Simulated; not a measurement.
# Atoms in WC

WC (space group Fddd, No. 70), a = 6.130 Å, b = 6.249 Å and c = 8.589 Å. Cell and atoms were relaxed with PBEsol.

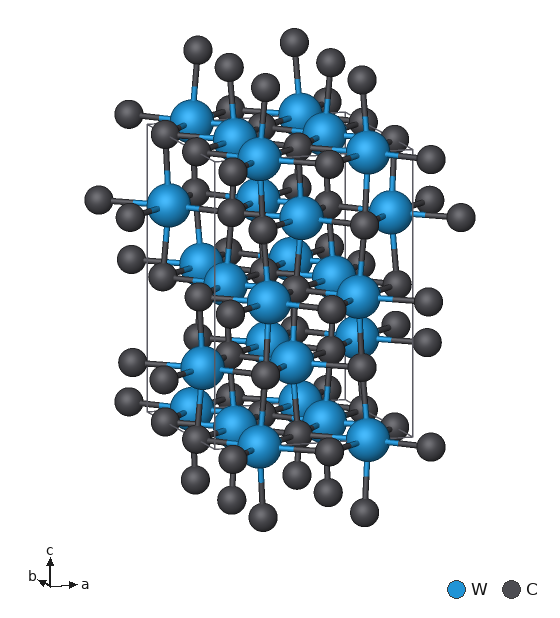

Thin lines mark the conventional cell. Atoms beyond the cell are drawn where they complete the neighbours of those inside.

Each W has six C neighbours, 2.16–2.22 Å away, at the corners of a distorted octahedron. The WC₆ octahedra share edges and corners with one another. Each C is bound to six W. Taken together, the bonds run through the whole crystal in three dimensions.

The conventional cell holds 16 formula units in 329.0 Å³, which makes a density of 15.82 g/cm³. The structure is taken as given: this run doesn't tell whether it is the form that the compound takes at room conditions.

Run time: 47 s on 4 threads of Arm Neoverse V2, shared host (cell relaxation, PBEsol, WC, 8 atoms, k-mesh 8×8×8, cutoff 420 eV).
